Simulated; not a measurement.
## Geometry relaxation, with input and output: Sn₁₂HI (part 1 of 5)

- system: Sn₁₂HI (slab, 14 atoms in the cell)
- method: DFT PBE, scalar-relativistic, plane waves, PAW, no spin polarisation

The structure derives from an entry of the Crystallography Open Database. The input holds or restrains some coordinates. Forces given for the steps count only the free coordinates. It belongs to a series of runs on one base structure; here: 1 HI a cell, tilted, over a bridge Sn-Sn site. Figures and captions count atoms from 1; the log counts them from 0 in places.

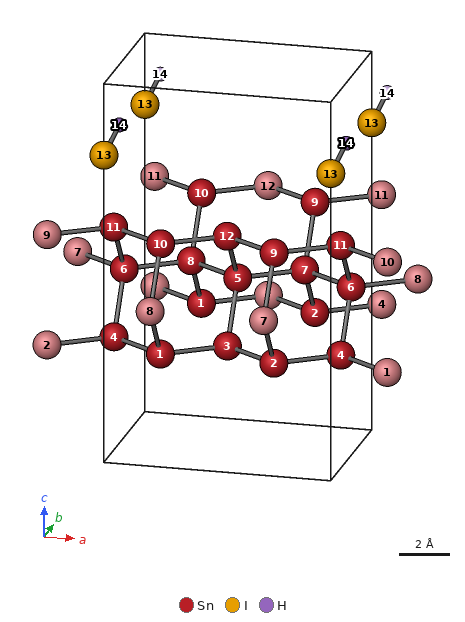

**Figure 1.** The input geometry (ball-and-stick view of the cell of the calculation, with the vacuum cut short, seen slightly off an axis; neighbours outside the cell are drawn fainter; atoms are numbered from 1 in the order of the input). An atom can appear more than once, as a periodic image. Near neighbours in the periodic cell (some may lie outside the picture): Sn has 3 Sn at 2.84 to 2.88 Å; Sn has 4 Sn at 2.87 to 2.88 Å; I has 1 H at 1.73 Å; H has 1 I at 1.73 Å.

Input file:
```yaml
crystal:
  lattice:
    - [9.4134234586, 0.0, 0.0]
    - [0.0, 6.6562955618, 0.0]
    - [0.0, 0.0, 23.5265117293]
  atoms:
    - { symbol: Sn, position: [0.25, 0.0, 0.3400419106] }
    - { symbol: Sn, position: [0.75, 0.0, 0.3400419106] }
    - { symbol: Sn, position: [0.5, 0.25, 0.3400419106] }
    - { symbol: Sn, position: [0.0, 0.25, 0.3400419106] }
    - { symbol: Sn, position: [0.5, 0.5012009499, 0.439753613] }
    - { symbol: Sn, position: [0.0, 0.5012009499, 0.439753613] }
    - { symbol: Sn, position: [0.75, 0.7487990501, 0.439753613] }
    - { symbol: Sn, position: [0.25, 0.7487990501, 0.439753613] }
    - { symbol: Sn, position: [0.75, 0.0060133596, 0.5382020228] }
    - { symbol: Sn, position: [0.25, 0.0060133596, 0.5382020228] }
    - { symbol: Sn, position: [0.0, 0.2439866404, 0.5382020228] }
    - { symbol: Sn, position: [0.5, 0.2439866404, 0.5382020228] }
    - { symbol: I, position: [0.0, 1.0060133596, 0.689520673] }
    - { symbol: H, position: [0.0267884725, 1.2309723644, 0.7243664678] }
basis:
  ecutwfc: 420
kpoints:
  mp_grid: { grid: [2, 3, 1] }
hamiltonian:
  xc: pbe
scf:
  occupations: { method: gaussian, width: 0.1 }
output:
  forces: true
  eigenvalues: true
  write_density: true
  write_potential: true
  elf: true
  volumetric_format: npy
relax:
  adjacent_minimum: "off"
  f_tol: 0.04
  max_steps: 100
  constraints: [{ sites: [0, 1, 2, 3] }]
efield:
  axis: 3
  dipole_correction: true
  ramp_width: 0.04
```

Command:
```bash
dft run input.yaml --threads 4 --pin off --max-ram 10240MiB --backend cpu --events-out ev --progress --plain --runs-dir out
```

Log:
```
Engine: dft, aarch64-unknown-linux-gnu
Pseudopotentials: kind: paw
Pseudopotential: Sn, paw, valence charge 14, recommended cutoff 420 eV (normal), Sn.paw
Pseudopotential: I, paw, valence charge 17, recommended cutoff 420 eV (normal), I.paw
Pseudopotential: H, paw, valence charge 1, recommended cutoff 420 eV (normal), H.paw
Functional definition: PBE
  parameter kappa = 0.804
  parameter beta = 0.06672455060314922
  exchange = pbe_x(kappa = kappa, mu = beta*pi^2/3)
  correlation = pbe_c(beta = beta)
Crystal: 14 atoms, lattice volume = 1474.137 Å³
Basis set: ecut = 420 eV, 28835 PW (Γ), exchange–correlation on 128×90×320 points (8 copies of the dense FFT grid, shifted against one another)
Bands: 112, of which v1, the nominal top of the filled ones, is band 93 counted from 1 (92 counted from 0)
Symmetry: 1 space group operations
Space group: P1 (ITA 1), of the structure as read, at distance tolerance 1.1e-4 Å
k-points: 4 of 6 (time reversal used)
Non-local potential: Sn, projectors of the file, l = 0: 2, l = 1: 2, l = 2: 2, l = 3: 2
Non-local potential: I, projectors of the file, l = 0: 2, l = 1: 2, l = 2: 2, l = 3: 2
Non-local potential: H, projectors of the file, l = 0: 2, l = 1: 1
PAW form: soft (Blöchl's): semilocal exchange-correlation on the pseudo side does not see the compensation charge
PAW one-centre angular grid: Sn, 590 points (default); XC on 64 Gauss nodes
PAW one-centre angular grid: I, 590 points (default); XC on 64 Gauss nodes
PAW one-centre angular grid: H, 110 points (default); XC on 64 Gauss nodes
Initial density: superposition of atomic densities (neutral atoms: chi_scale 0, normalization atom), corrected by the library's trained network
Initial wavefunctions: pseudopotential atomic-orbital guess
Functional: x = pbe(κ = 0.804, μ = 0.2195149727645171), c = pbe(β = 0.06672455060314922)
SCF iter   1: F=—  HF=-79813.820930 eV  |F-HF|=—  |Δ(HF+E_count)|=         —  Δρ=1.48e-3  dr2=2.82e-1  ethr=1.77e-3  p=-0.131 e·Å  D=-1.60e-2 V/Å  ΔV_dip=0.38 eV  dr2_dipole=1.37e-1  V_vac-E_F(+/−)=4.61/4.23 eV  ⟨swp⟩=10.5  Hψ=2256  notcnv=0  defer=7
efield: sawtooth ramp at fractional position 0.0122 (placed from the atoms, in the widest stretch of the axis that holds none; the zero of the levels goes with the place), width 0.0400; the density the first Hamiltonian is built on has a dipole p = -0.131 e·Å; the dipole correction subtracts the counter field D = -1.60e-2 V/Å, which shifts the + side's vacuum level by +0.38 eV against the − side's; the planar-averaged density in the ramp window peaks in size at 2.5e-5 e/Å³
preconditioner: auto → LDOS  [metal: Δε(μ)=0.068 eV  Ē_g=6.455 eV  σ=0.100 eV  W_gap=0.35  n_scr=166 (ndim 8)  ℏωp=7.1 eV  f_vac=0.615  D(μ)=14.37/eV (n_scr^D=60)  β→1.0]
SCF iter   2: F=—  HF=-79813.778087 eV  |F-HF|=—  |Δ(HF+E_count)|=   4.28e-2  Δρ=1.08e-3  dr2=4.66e-2  ethr=1.52e-4  p=0.046 e·Å  D=5.63e-3 V/Å  ΔV_dip=-0.13 eV  dr2_dipole=2.16e-4  V_vac-E_F(+/−)=4.07/4.21 eV  ⟨swp⟩=3.0  Hψ=643  notcnv=0  defer=26
SCF iter   3: F=—  HF=-79813.773413 eV  |F-HF|=—  |Δ(HF+E_count)|=   4.67e-3  Δρ=9.29e-4  dr2=2.98e-2  ethr=2.51e-5  p=0.053 e·Å  D=6.53e-3 V/Å  ΔV_dip=-0.15 eV  dr2_dipole=9.07e-4  V_vac-E_F(+/−)=4.05/4.20 eV  ⟨swp⟩=3.0  Hψ=897  notcnv=0  defer=26
SCF iter   4: F=—  HF=-79813.765644 eV  |F-HF|=—  |Δ(HF+E_count)|=   7.77e-3  Δρ=2.43e-4  dr2=3.22e-3  ethr=1.60e-5  p=0.088 e·Å  D=1.08e-2 V/Å  ΔV_dip=-0.25 eV  dr2_dipole=5.20e-5  V_vac-E_F(+/−)=3.94/4.20 eV  ⟨swp⟩=3.0  Hψ=848  notcnv=0  defer=25
SCF iter   5: F=—  HF=-79813.765426 eV  |F-HF|=—  |Δ(HF+E_count)|=   2.18e-4  Δρ=2.56e-4  dr2=1.94e-3  ethr=1.73e-6  p=0.101 e·Å  D=1.24e-2 V/Å  ΔV_dip=-0.29 eV  dr2_dipole=1.89e-6  V_vac-E_F(+/−)=3.90/4.19 eV  ⟨swp⟩=3.0  Hψ=898  notcnv=0  defer=27
SCF iter   6: F=—  HF=-79813.764905 eV  |F-HF|=—  |Δ(HF+E_count)|=   5.21e-4  Δρ=4.96e-5  dr2=1.20e-4  ethr=1.04e-6  p=0.109 e·Å  D=1.34e-2 V/Å  ΔV_dip=-0.32 eV  dr2_dipole=1.25e-6  V_vac-E_F(+/−)=3.88/4.19 eV  ⟨swp⟩=2.2  Hψ=788  notcnv=0  defer=27
SCF iter   7: F=-79813.764897 eV  HF=-79813.764902 eV  |F-HF|=4.31e-6  |Δ(HF+E_count)|=   3.52e-6  Δρ=1.82e-5  dr2=1.06e-5  ethr=2.15e-8  p=0.112 e·Å  D=1.37e-2 V/Å  ΔV_dip=-0.32 eV  dr2_dipole=6.79e-8  V_vac-E_F(+/−)=3.87/4.19 eV  ⟨swp⟩=24.0  Hψ=4942  notcnv=0
SCF 1 converged in 7 iterations: F = -79813.764897 eV  dr2 = 1.06e-5
  greatest PAW one-centre occupation: 0.999 electrons in one spin orbital (limit 2), on the I atom at site 12 (counted from 0), in its partial waves of l = 2
relax step   1: F+E_penalty+E_count = -79813.76489723 eV  Δ(F+E_penalty+E_count) = +0.000e0 eV  max|allowed force component| = 1.252e0 eV/Å  Δτ_max = 0.0000 Å  (7 SCF iters, dr2 threshold 4.00e-5 eV, accepted)
Initial density: handed on by an earlier stage of this run
Initial wavefunctions: those handed on with the density
iter 1 solved again at ethr=4.51e-5 eV; its pass at ethr=3.10e-3 eV (dr2=8.39e-2 eV) is discarded
SCF iter   1: F=—  HF=-79813.833991 eV  |F-HF|=—  |Δ(HF+E_count)|=         —  Δρ=3.22e-3  dr2=8.80e-2  ethr=4.51e-5  p=0.112 e·Å  D=1.37e-2 V/Å  ΔV_dip=-0.32 eV  dr2_dipole=7.15e-4  V_vac-E_F(+/−)=3.88/4.20 eV  ⟨swp⟩=2.0  Hψ=1477  notcnv=0  defer=25
efield: sawtooth ramp at fractional position 0.0122 (handed on by an earlier solve), width 0.0400; the density the first Hamiltonian is built on has a dipole p = 0.112 e·Å; the dipole correction subtracts the counter field D = 1.37e-2 V/Å, which shifts the + side's vacuum level by -0.32 eV against the − side's; the planar-averaged density in the ramp window peaks in size at 1.7e-6 e/Å³
preconditioner: auto → LDOS  [metal: Δε(μ)=0.069 eV  Ē_g=6.534 eV  σ=0.100 eV  W_gap=0.34  n_scr=166 (ndim 8)  ℏωp=7.1 eV  f_vac=0.614  D(μ)=14.11/eV (n_scr^D=60)  β→1.0]
SCF iter   2: F=—  HF=-79813.848914 eV  |F-HF|=—  |Δ(HF+E_count)|=   1.49e-2  Δρ=2.10e-3  dr2=9.43e-2  ethr=4.51e-5  p=0.094 e·Å  D=1.15e-2 V/Å  ΔV_dip=-0.27 eV  dr2_dipole=2.69e-5  V_vac-E_F(+/−)=3.93/4.20 eV  ⟨swp⟩=3.0  Hψ=955  notcnv=0  defer=25
SCF iter   3: F=—  HF=-79813.821822 eV  |F-HF|=—  |Δ(HF+E_count)|=   2.71e-2  Δρ=5.67e-4  dr2=1.06e-2  ethr=4.51e-5  p=0.116 e·Å  D=1.42e-2 V/Å  ΔV_dip=-0.33 eV  dr2_dipole=5.19e-5  V_vac-E_F(+/−)=3.86/4.20 eV  ⟨swp⟩=3.0  Hψ=1016  notcnv=0  defer=27
SCF iter   4: F=—  HF=-79813.818724 eV  |F-HF|=—  |Δ(HF+E_count)|=   3.10e-3  Δρ=1.03e-4  dr2=4.57e-4  ethr=5.72e-6  p=0.103 e·Å  D=1.26e-2 V/Å  ΔV_dip=-0.30 eV  dr2_dipole=5.05e-6  V_vac-E_F(+/−)=3.90/4.20 eV  ⟨swp⟩=3.0  Hψ=794  notcnv=0  defer=27
SCF iter   5: F=—  HF=-79813.818675 eV  |F-HF|=—  |Δ(HF+E_count)|=   4.90e-5  Δρ=4.73e-5  dr2=9.87e-5  ethr=2.46e-7  p=0.102 e·Å  D=1.25e-2 V/Å  ΔV_dip=-0.29 eV  dr2_dipole=1.84e-6  V_vac-E_F(+/−)=3.90/4.20 eV  ⟨swp⟩=2.0  Hψ=789  notcnv=0  defer=27
SCF iter   6: F=-79813.818655 eV  HF=-79813.818667 eV  |F-HF|=1.23e-5  |Δ(HF+E_count)|=   8.59e-6  Δρ=2.00e-5  dr2=1.67e-5  ethr=5.26e-8  p=0.100 e·Å  D=1.23e-2 V/Å  ΔV_dip=-0.29 eV  dr2_dipole=9.94e-7  V_vac-E_F(+/−)=3.91/4.20 eV  ⟨swp⟩=23.5  Hψ=5160  notcnv=0
SCF 2 converged in 6 iterations: F = -79813.818655 eV  dr2 = 1.67e-5
relax step   2: F+E_penalty+E_count = -79813.81865454 eV  Δ(F+E_penalty+E_count) = -5.376e-2 eV  max|allowed force component| = 1.340e0 eV/Å  Δτ_max = 0.1954 Å  (6 SCF iters, dr2 threshold 9.79e-5 eV, accepted)
[... from here on the SCF iterations and repeated set-up lines of each step are left out, up to the last step ...]
SCF 3 converged in 5 iterations: F = -79813.886888 eV  dr2 = 8.24e-5
relax step   3: F+E_penalty+E_count = -79813.88688814 eV  Δ(F+E_penalty+E_count) = -6.823e-2 eV  max|allowed force component| = 7.750e-2 eV/Å  Δτ_max = 0.1946 Å  (5 SCF iters, dr2 threshold 1.00e-4 eV, accepted)
SCF 4 converged in 9 iterations: F = -79813.950058 eV  dr2 = 8.89e-8
relax step   4: F+E_penalty+E_count = -79813.95005792 eV  Δ(F+E_penalty+E_count) = -6.317e-2 eV  max|allowed force component| = 2.258e-1 eV/Å  Δτ_max = 0.2000 Å  (9 SCF iters, accepted)
SCF 5 converged in 9 iterations: F = -79814.061440 eV  dr2 = 4.02e-8
relax step   5: F+E_penalty+E_count = -79814.06144032 eV  Δ(F+E_penalty+E_count) = -1.114e-1 eV  max|allowed force component| = 3.447e-1 eV/Å  Δτ_max = 0.2000 Å  (9 SCF iters, dr2 threshold 3.19e-6 eV, accepted)
SCF 6 converged in 5 iterations: F = -79814.189759 eV  dr2 = 5.01e-5
relax step   6: F+E_penalty+E_count = -79814.18975863 eV  Δ(F+E_penalty+E_count) = -1.283e-1 eV  max|allowed force component| = 2.053e-1 eV/Å  Δτ_max = 0.1993 Å  (5 SCF iters, dr2 threshold 1.00e-4 eV, accepted)
SCF 7 converged in 7 iterations: F = -79814.294489 eV  dr2 = 1.33e-5
relax step   7: F+E_penalty+E_count = -79814.29448889 eV  Δ(F+E_penalty+E_count) = -1.047e-1 eV  max|allowed force component| = 1.708e-1 eV/Å  Δτ_max = 0.1921 Å  (7 SCF iters, dr2 threshold 1.50e-5 eV, accepted)
SCF 8 converged in 7 iterations: F = -79814.371539 eV  dr2 = 8.09e-6
relax step   8: F+E_penalty+E_count = -79814.37153857 eV  Δ(F+E_penalty+E_count) = -7.705e-2 eV  max|allowed force component| = 1.886e-1 eV/Å  Δτ_max = 0.1951 Å  (7 SCF iters, dr2 threshold 1.03e-5 eV, accepted)
SCF 9 converged in 7 iterations: F = -79814.442678 eV  dr2 = 4.56e-6
relax step   9: F+E_penalty+E_count = -79814.44267752 eV  Δ(F+E_penalty+E_count) = -7.114e-2 eV  max|allowed force component| = 1.994e-1 eV/Å  Δτ_max = 0.1952 Å  (7 SCF iters, dr2 threshold 2.46e-5 eV, accepted)
SCF 10 converged in 6 iterations: F = -79814.506088 eV  dr2 = 1.97e-5
relax step  10: F+E_penalty+E_count = -79814.50608750 eV  Δ(F+E_penalty+E_count) = -6.341e-2 eV  max|allowed force component| = 1.753e-1 eV/Å  Δτ_max = 0.1940 Å  (6 SCF iters, dr2 threshold 3.98e-5 eV, accepted)
SCF 11 converged in 6 iterations: F = -79814.555717 eV  dr2 = 1.89e-5
relax step  11: F+E_penalty+E_count = -79814.55571706 eV  Δ(F+E_penalty+E_count) = -4.963e-2 eV  max|allowed force component| = 1.151e-1 eV/Å  Δτ_max = 0.1949 Å  (6 SCF iters, dr2 threshold 2.37e-5 eV, accepted)
SCF 12 converged in 8 iterations: F = -79814.598296 eV  dr2 = 6.63e-7
relax step  12: F+E_penalty+E_count = -79814.59829556 eV  Δ(F+E_penalty+E_count) = -4.258e-2 eV  max|allowed force component| = 3.231e-1 eV/Å  Δτ_max = 0.1983 Å  (8 SCF iters, dr2 threshold 5.71e-6 eV, accepted)
SCF 13 converged in 6 iterations: F = -79814.648599 eV  dr2 = 1.53e-5
relax step  13: F+E_penalty+E_count = -79814.64859927 eV  Δ(F+E_penalty+E_count) = -5.030e-2 eV  max|allowed force component| = 2.135e-1 eV/Å  Δτ_max = 0.1945 Å  (6 SCF iters, dr2 threshold 4.50e-5 eV, accepted)
SCF 14 converged in 6 iterations: F = -79814.697151 eV  dr2 = 1.92e-5
relax step  14: F+E_penalty+E_count = -79814.69715057 eV  Δ(F+E_penalty+E_count) = -4.855e-2 eV  max|allowed force component| = 7.470e-2 eV/Å  Δτ_max = 0.1977 Å  (6 SCF iters, dr2 threshold 1.99e-5 eV, accepted)
SCF 15 converged in 10 iterations: F = -79814.759814 eV  dr2 = 2.26e-8
relax step  15: F+E_penalty+E_count = -79814.75981445 eV  Δ(F+E_penalty+E_count) = -6.266e-2 eV  max|allowed force component| = 1.032e-1 eV/Å  Δτ_max = 0.1950 Å  (10 SCF iters, accepted)
SCF 16 converged in 9 iterations: F = -79814.858069 eV  dr2 = 5.56e-8
relax step  16: F+E_penalty+E_count = -79814.85806852 eV  Δ(F+E_penalty+E_count) = -9.825e-2 eV  max|allowed force component| = 1.523e-1 eV/Å  Δτ_max = 0.1955 Å  (9 SCF iters, accepted)
SCF 17 converged in 6 iterations: F = -79814.978287 eV  dr2 = 1.12e-5
relax step  17: F+E_penalty+E_count = -79814.97828668 eV  Δ(F+E_penalty+E_count) = -1.202e-1 eV  max|allowed force component| = 1.315e-1 eV/Å  Δτ_max = 0.1958 Å  (6 SCF iters, dr2 threshold 2.32e-5 eV, accepted)
SCF 18 converged in 7 iterations: F = -79815.121869 eV  dr2 = 3.85e-6
relax step  18: F+E_penalty+E_count = -79815.12186919 eV  Δ(F+E_penalty+E_count) = -1.436e-1 eV  max|allowed force component| = 1.818e-1 eV/Å  Δτ_max = 0.1950 Å  (7 SCF iters, dr2 threshold 1.29e-5 eV, accepted)
SCF 19 converged in 6 iterations: F = -79815.276903 eV  dr2 = 1.06e-5
relax step  19: F+E_penalty+E_count = -79815.27690290 eV  Δ(F+E_penalty+E_count) = -1.550e-1 eV  max|allowed force component| = 1.865e-1 eV/Å  Δτ_max = 0.1995 Å  (6 SCF iters, dr2 threshold 2.46e-5 eV, accepted)
SCF 20 converged in 6 iterations: F = -79815.389567 eV  dr2 = 9.17e-6
relax step  20: F+E_penalty+E_count = -79815.38956728 eV  Δ(F+E_penalty+E_count) = -1.127e-1 eV  max|allowed force component| = 8.498e-2 eV/Å  Δτ_max = 0.1955 Å  (6 SCF iters, dr2 threshold 3.48e-5 eV, accepted)
SCF 21 converged in 8 iterations: F = -79815.437794 eV  dr2 = 1.66e-8
relax step  21: F+E_penalty+E_count = -79815.43779355 eV  Δ(F+E_penalty+E_count) = -4.823e-2 eV  max|allowed force component| = 9.832e-2 eV/Å  Δτ_max = 0.1950 Å  (8 SCF iters, accepted)
SCF 22 converged in 7 iterations: F = -79815.458601 eV  dr2 = 1.32e-7
relax step  22: F+E_penalty+E_count = -79815.45860120 eV  Δ(F+E_penalty+E_count) = -2.081e-2 eV  max|allowed force component| = 1.638e-1 eV/Å  Δτ_max = 0.1887 Å  (7 SCF iters, dr2 threshold 2.01e-6 eV, accepted)
SCF 23 converged in 6 iterations: F = -79815.497490 eV  dr2 = 1.58e-6
relax step  23: F+E_penalty+E_count = -79815.49748964 eV  Δ(F+E_penalty+E_count) = -3.889e-2 eV  max|allowed force component| = 9.179e-2 eV/Å  Δτ_max = 0.1948 Å  (6 SCF iters, dr2 threshold 2.68e-5 eV, accepted)
SCF 24 converged in 7 iterations: F = -79815.535414 eV  dr2 = 6.50e-8
relax step  24: F+E_penalty+E_count = -79815.53541398 eV  Δ(F+E_penalty+E_count) = -3.792e-2 eV  max|allowed force component| = 6.774e-2 eV/Å  Δτ_max = 0.1939 Å  (7 SCF iters, dr2 threshold 2.65e-6 eV, accepted)
SCF 25 converged in 9 iterations: F = -79815.566257 eV  dr2 = 6.96e-10
relax step  25: F+E_penalty+E_count = -79815.56625683 eV  Δ(F+E_penalty+E_count) = -3.084e-2 eV  max|allowed force component| = 9.237e-2 eV/Å  Δτ_max = 0.1964 Å  (9 SCF iters, accepted)
SCF 26 converged in 8 iterations: F = -79815.588508 eV  dr2 = 7.48e-9
relax step  26: F+E_penalty+E_count = -79815.58850791 eV  Δ(F+E_penalty+E_count) = -2.225e-2 eV  max|allowed force component| = 8.402e-2 eV/Å  Δτ_max = 0.1944 Å  (8 SCF iters, dr2 threshold 4.65e-6 eV, accepted)
SCF 27 converged in 8 iterations: F = -79815.601311 eV  dr2 = 1.26e-8
relax step  27: F+E_penalty+E_count = -79815.60131100 eV  Δ(F+E_penalty+E_count) = -1.280e-2 eV  max|allowed force component| = 4.392e-2 eV/Å  Δτ_max = 0.1948 Å  (8 SCF iters, dr2 threshold 5.84e-6 eV, accepted)
SCF 28 converged in 9 iterations: F = -79815.605638 eV  dr2 = 4.88e-10
relax step  28: F+E_penalty+E_count = -79815.60563789 eV  Δ(F+E_penalty+E_count) = -4.327e-3 eV  max|allowed force component| = 6.443e-2 eV/Å  Δτ_max = 0.0619 Å  (9 SCF iters, accepted)
SCF 29 converged in 9 iterations: F = -79815.608603 eV  dr2 = 4.36e-10
relax step  29: F+E_penalty+E_count = -79815.60860302 eV  Δ(F+E_penalty+E_count) = -2.965e-3 eV  max|allowed force component| = 4.448e-2 eV/Å  Δτ_max = 0.1036 Å  (9 SCF iters, accepted)
SCF 30 converged in 9 iterations: F = -79815.611938 eV  dr2 = 1.20e-10
relax step  30: F+E_penalty+E_count = -79815.61193770 eV  Δ(F+E_penalty+E_count) = -3.335e-3 eV  max|allowed force component| = 1.933e-2 eV/Å  Δτ_max = 0.1057 Å  (9 SCF iters, accepted)
SCF 31 converged in 9 iterations: F = -79815.615583 eV  dr2 = 3.23e-10
relax step  31: F+E_penalty+E_count = -79815.61558334 eV  Δ(F+E_penalty+E_count) = -3.646e-3 eV  max|allowed force component| = 1.899e-2 eV/Å  Δτ_max = 0.1905 Å  (9 SCF iters, accepted)
```

The PBE relaxation behind this (14 atoms in its input) took 18 min of wall time on 4 threads of Arm Neoverse V1, with a peak memory of 2.7 GiB. The host was shared, so the time is rough. The program was a development build.
